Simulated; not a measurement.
## Run report: SiS2, single-point calculation

The run: single-point calculation of SiS2 (6 atoms in the cell). Method and program: DFT, PBE, plane waves, PAW, no spin polarisation.

The structure derives from an entry of the Crystallography Open Database. Figures and captions count atoms from 1; the log counts them from 0 in places.

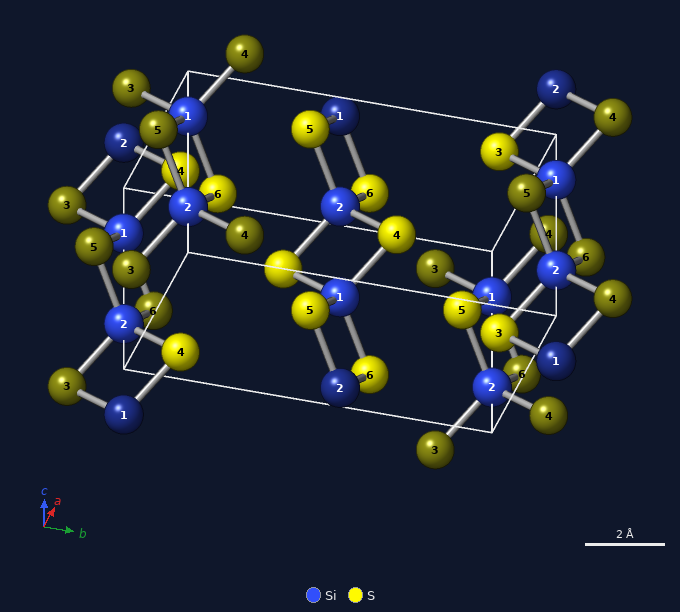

The structure (ball-and-stick view of the cell 2 times as large as that of the calculation, set on its symmetry axes, seen at an oblique angle; neighbours outside the cell are drawn fainter; atoms are numbered from 1 in the order of the input). An atom can appear more than once, as a periodic image.

**The input**
```yaml
crystal:
  lattice:
    - [-2.767965656181, 4.881038694761, 2.771451347413]
    - [2.767965656181, -4.881038694761, 2.771451347413]
    - [2.767965656181, 4.881038694761, -2.771451347413]
  atoms:
    - { symbol: Si, position: [0.75, 0.75, 4.656826016725e-20] }
    - { symbol: Si, position: [0.25, 0.25, 4.656826016725e-20] }
    - { symbol: S, position: [0.8826845765912, 0.7893462369435, 0.6720308135347] }
    - { symbol: S, position: [0.1173154234088, 0.2106537630565, 0.3279691864653] }
    - { symbol: S, position: [0.3826845765912, 0.7106537630565, 0.09333833964765] }
    - { symbol: S, position: [0.6173154234088, 0.2893462369435, 0.9066616603523] }
basis:
  ecutwfc: 420
  ecutrho_ratio: 4
kpoints:
  mp_grid: { grid: [4, 4, 4] }
hamiltonian:
  xc: pbe
scf:
  occupations: { method: gaussian, width: 0.05 }
  lower_state_search: "off"
output:
  forces: true
  stress: true
```

Launch command:
```bash
dft run input.yaml --threads 4 --pin off --max-ram 8192MiB --backend cpu --events-out ev --progress --plain --runs-dir out
```

**What the program printed**
```
Engine: dft, aarch64-unknown-linux-gnu
Pseudopotentials: kind: paw
Pseudopotential: Si, paw, valence charge 4, recommended cutoff 420 eV (normal), Si.paw
Pseudopotential: S, paw, valence charge 6, recommended cutoff 420 eV (normal), S.paw
Functional definition: PBE
  parameter kappa = 0.804
  parameter beta = 0.06672455060314922
  exchange = pbe_x(kappa = kappa, mu = beta*pi^2/3)
  correlation = pbe_c(beta = beta)
Crystal: 6 atoms, lattice volume = 149.775 Å³
Basis set: ecut = 420 eV, 2969 PW (Γ), exchange–correlation on 90×90×90 points (8 copies of the dense FFT grid, shifted against one another)
Bands: 22, of which v1, the nominal top of the filled ones, is band 16 counted from 1 (15 counted from 0)
Symmetry: 8 space group operations
Space group: Ibam (ITA 72), of the structure as read, at distance tolerance 5.3e-5 Å
k-points: 18 of 64
Non-local potential: Si, projectors of the file, l = 0: 2, l = 1: 2, l = 2: 2
Non-local potential: S, projectors of the file, l = 0: 2, l = 1: 2, l = 2: 2
PAW form: soft (Blöchl's): semilocal exchange-correlation on the pseudo side does not see the compensation charge
PAW one-centre angular grid: Si, 110 points (default); XC on 64 Gauss nodes
PAW one-centre angular grid: S, 110 points (default); XC on 64 Gauss nodes
Initial density: superposition of atomic densities (neutral atoms: chi_scale 0, normalization atom), corrected by the library's trained network
Initial wavefunctions: pseudopotential atomic-orbital guess
Functional: x = pbe(κ = 0.804, μ = 0.2195149727645171), c = pbe(β = 0.06672455060314922)
SCF iter   1: F=—  HF=-4883.835287 eV  |F-HF|=—  |Δ(HF+E_count)|=         —  Δρ=1.11e-3  dr2=9.04e-4  ethr=1.77e-3  ⟨swp⟩=7.3  Hψ=2448  notcnv=0
preconditioner: auto → Resta (q_TF=auto, 2.109 Å⁻¹)  ε∞=3.8  [insulator: Δε(μ)=2.771 eV  Ē_g=10.172 eV  σ=0.050 eV  W_gap=1.00  n_scr=22 (ndim 8)  ℏωp=17.2 eV  f_vac=0.014  D(μ)=0.00/eV (n_scr^D=0)  ε∞_Penn≈3.8]
SCF iter   2: F=—  HF=-4883.832544 eV  |F-HF|=—  |Δ(HF+E_count)|=   2.74e-3  Δρ=6.36e-4  dr2=3.95e-4  ethr=2.83e-6  ⟨swp⟩=2.2  Hψ=812  notcnv=0
SCF iter   3: F=—  HF=-4883.833341 eV  |F-HF|=—  |Δ(HF+E_count)|=   7.97e-4  Δρ=2.00e-4  dr2=8.36e-5  ethr=1.23e-6  ⟨swp⟩=2.0  Hψ=576  notcnv=0
automatic band count: iteration 3 solves 21 bands in place of 22: the levels show a gap, and the empty bands left out lie too high to hold charge; the band table lists the bands solved (type scf.n_extra_bands for more)
SCF iter   4: F=—  HF=-4883.833431 eV  |F-HF|=—  |Δ(HF+E_count)|=   8.97e-5  Δρ=7.31e-5  dr2=1.38e-5  ethr=2.61e-7  ⟨swp⟩=2.6  Hψ=636  notcnv=0
SCF iter   5: F=—  HF=-4883.833438 eV  |F-HF|=—  |Δ(HF+E_count)|=   7.61e-6  Δρ=1.69e-5  dr2=1.03e-6  ethr=4.31e-8  ⟨swp⟩=2.0  Hψ=572  notcnv=0
SCF iter   6: F=-4883.833439 eV  HF=-4883.833438 eV  |F-HF|=2.03e-8  |Δ(HF+E_count)|=   3.69e-7  Δρ=2.74e-6  dr2=1.56e-8  ethr=4.68e-10  ⟨swp⟩=3.7  Hψ=1637  notcnv=0
SCF 1 converged in 6 iterations: F = -4883.833439 eV  dr2 = 1.56e-8
  greatest PAW one-centre occupation: 0.867 electrons in one spin orbital (limit 2), on the S atom at site 5 (counted from 0), in its partial waves of l = 0
SCF converged after 6 iterations
Free energy (F): -4883.833439 eV
Harris-Foulkes:  -4883.833438 eV  (|F-HF|=2.03e-8)
Internal energy: -4883.833439 eV  (E = F + TS)
E sigma→0 (E₀):  -4883.833439 eV
Fermi energy:    4.208535 eV
--- Per-component energies (eV) ---
  E_band       = -85.605918
  E_kinetic    = 513.278052
  E_local      = -853.179517  (includes V_loc(G=0)·N_el)
  E_nonlocal   = 163.878887
  E_hartree    = 279.911425
  E_xc         = -499.902294
  E_vxc        = -444.466932  (∫ρ·V_xc dr)
  E_paw        = -3426.829095  (= ΣΔE_a)
  E_vpaw       = -24.941365  (= ΣTr[D̂ρ^β])
  E_aug_tail   = 0.000017  (compensation charges beyond the density's cutoff)
  E_ewald      = -1060.990914
  E_smearing   = -0.000000  (= −TS)
  E_closure    = -0.000000  (closes the sum)
  Σ components = -4883.833439   (vs F -4883.833439, Δ=0.00e0)
--- Forces (eV/Å), atoms counted from 1 ---
  atom   1  Si     0.00000000    -0.00000000    -0.00000000
  atom   2  Si    -0.00000000     0.00000000     0.00000000
  atom   3  S     -0.00419874     0.00140548     0.00000000
  atom   4  S      0.00419874    -0.00140548     0.00000000
  atom   5  S      0.00419874     0.00140548     0.00000000
  atom   6  S     -0.00419874    -0.00140548    -0.00000000
  max |Σ_I F_I| component: 0.00e0 eV/Å
--- Stress (GPa, compression-positive) ---
        1.326596      -0.000000      -0.000000
       -0.000000       1.325379       0.000000
       -0.000000       0.000000       1.395263
  P = ⅓ Tr σ = 1.3491 GPa (13.491 kbar)
```

**Summary**

| quantity | value |
| --- | --- |
| outcome | converged |
| space group (tolerance 0.01 Å) | Ibam (72) |
| electrons treated | 32 |
| free energy | −4883.8334 eV |
| Fermi energy | 4.209 eV |
| pressure | 1.35 GPa |
| largest force (length of the vector) | 0.004 eV/Å |
| hardware | 4 threads of Arm Neoverse V1, 24 GiB of memory available, shared host |
| wall time | 1.1 s (CPU time 3.7 s) |
| peak memory | 0.45 GiB |

Settings chosen away from the usual ones: kpoints.mp_grid.grid = [4, 4, 4], scf.lower_state_search = "off". These settings are looser than, or depart from, a standard set-up, so the numbers are not reference values for this system.
